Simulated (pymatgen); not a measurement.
# X-ray and neutron powder patterns of KNH₂

KNH₂ (space group P2₁/m, No. 11), a = 4.586 Å, b = 3.904 Å, c = 6.223 Å and β = 95.8°. Both patterns were computed from this one structure by kinematic theory, for Mo Kα radiation (0.7107 Å) and neutrons of 2.52 Å (nuclear scattering alone). The axis Q = 4π sin θ/λ doesn’t depend on the wavelength, so lines of the same planes stand at the same place.

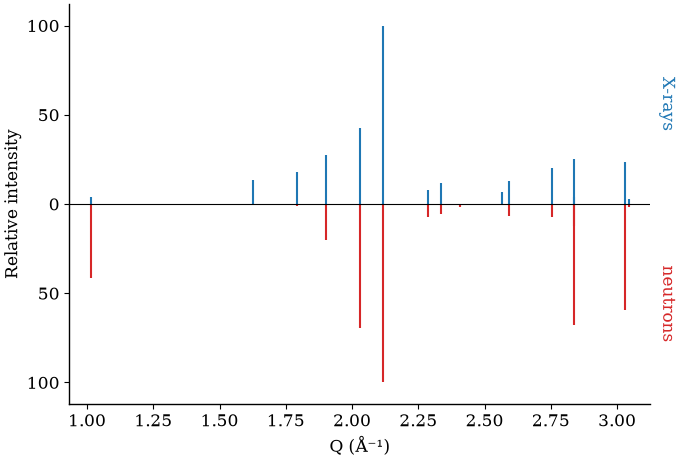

(110), at d = 2.966 Å, is the strongest line with both in the range shown. (112̄) goes from 26 % with X-rays to 68 % with neutrons. X-rays scatter from electrons, so K with 19 of them outweighs H with 1, and the atoms' scattering falls off towards high Q. Neutrons scatter from nuclei, without such a fall-off, and with scattering lengths that have nothing to do with the number of electrons: 3.7 fm for K, 9.4 fm for N and −3.7 fm for H. The negative sign of H means a phase opposite to that of the other nuclei. The X-ray pattern was computed with B factors of 1.7 to 2.9 Å², the neutron pattern with B factors of 1.0 to 1.3 Å². Both patterns are scaled to their strongest line in the range shown; lines under about 2 % are missing.

Wall times of the underlying runs (pymatgen, KH2N), all on 1 thread of Arm Neoverse V1, shared host:

| run | wall time |
| --- | --- |
| X-ray powder pattern | 1.6 s |
| neutron powder pattern | 1.4 s |
